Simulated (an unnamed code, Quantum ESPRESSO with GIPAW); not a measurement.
# Which form of BN? 11B NMR of its polymorphs

All values are calculated: GIPAW with PBEsol, plane-wave PAW files from pslibrary 1.0.0 recipes, without spin-orbit coupling (Quantum ESPRESSO with GIPAW, a patched development version); field gradients by the unnamed code, PAW set soft_1. To turn shieldings into shifts, lines fitted to measured solids are used. 11B: δ = (95.3 − σ) / 1.024, zero at BF3.Et2O, fitted to 5 measured values, from BN, Ca(BH4)2, CaSi2B2O8 and LiBH4, with a scatter of 1.9 ppm r.m.s., with σ taken with the shape term of a sphere. Kinds of site that fitted badly were split off after the misses were seen, so the scatter is that of the points kept. Spans are on the shift scale, from tensors without the shape term.

Some cells are computed entries of the Materials Project and may be hypothetical forms.

3 structures of BN from crystal databases, some of which may be hypothetical or stable only far from ambient conditions:

```tsv
form	space group	atoms in the primitive cell	its edges (Å)	geometry	B sites
A	R3m	2	3.67, 3.67, 3.67	as given	BN3 (1 atom)
B	P4_2/mnm	8	4.42, 4.42, 2.55	as given	BN4 (4 atoms)
C	Fmm2	2	2.51, 2.51, 3.27	atoms relaxed	BN3 (1 atom)
```

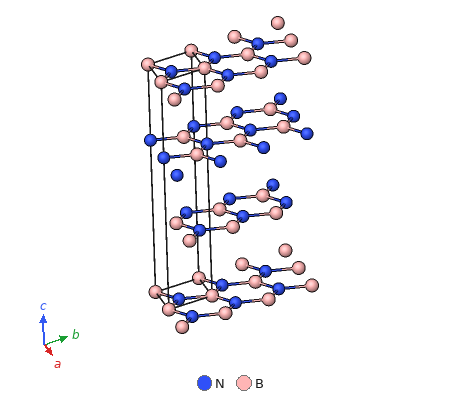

Form A (nitrogen blue, boron pink). Bonds to atoms that aren't drawn are left out. 2×3×1 conventional cells are drawn. Some periodic images of atoms are drawn too.

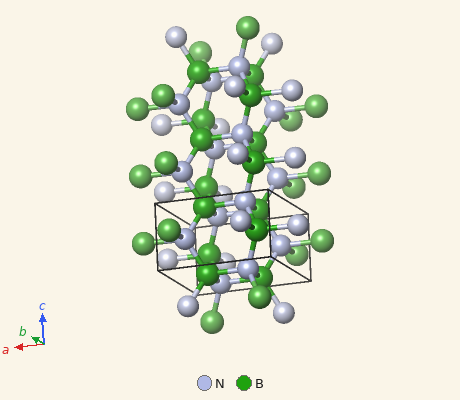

Form B (nitrogen light blue, boron green). 1×1×3 cells are drawn. Some periodic images of atoms are drawn too.

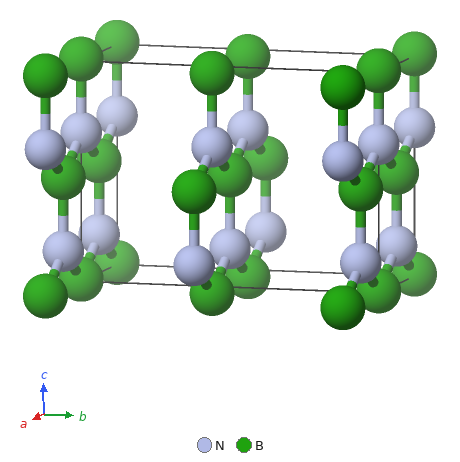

Form C (nitrogen light blue, boron green). 2×1×1 conventional cells are drawn. Some periodic images of atoms are drawn too.

One of them gives these 11B lines:

```tsv
δ_iso (ppm)	relative area	span (ppm)	|C_Q| (MHz)	η_Q
1.6	1	12.5	0.43	0.47
```

Simulated spectrum, 11B fast MAS, 11.7 T (159.9 MHz), central transition to second order, lines broadened by 0.5 ppm; rigid lattice, with dipolar and J couplings and satellite transitions left out: a single narrow line at 1.4 ppm.

**Question.** Which form is it?

Form B (P4_2/mnm). The calculated lines of all forms:

```tsv
form	δ_iso (ppm)	relative area	span (ppm)	|C_Q| (MHz)	η_Q
A	26.5	1	36.5	2.81	0.00
B	1.6	1	12.5	0.43	0.47
C	26.6	1	37.7	2.79	0.00
```

What tells it apart: from A, the position, 24.9 ppm apart in the mean, several times the scatter of the reference line; from C, the position, 25.1 ppm apart in the mean, several times the scatter of the reference line.

Measured cost of this study's runs, whether or not they are used above (PBEsol, BN), on shared hosts:

| program | run | atoms | k-mesh | cutoff | hardware | wall time |
| --- | --- | --- | --- | --- | --- | --- |
| unnamed code | SCF and fields at the nuclei | 2 | 11×11×11 | 420 eV | 4 threads of Arm Neoverse V1 | 3.1 s |
| unnamed code | SCF and fields at the nuclei | 8 | 4×4×7 | 420 eV | 4 threads of Arm Neoverse V1 | 1 s |
| unnamed code | SCF and fields at the nuclei | 2 | 8×8×8 | 420 eV | 4 threads of Arm Neoverse V1 | 1 s |

Each time is that of one step. Some steps read the files of earlier runs, which need not all be listed here.

[Logs are printed without paths, hosts, clocks, repeated set-up lines and the standing remarks that a program may print on its own settings, such as how far it seeks lower states.]

[Hosts, paths, dates, database ids (printed as entryN), source tags and the programs' standing remarks are cut or masked in the printed files.]

[This study's Quantum ESPRESSO runs used a patched development version (8.0dev).]
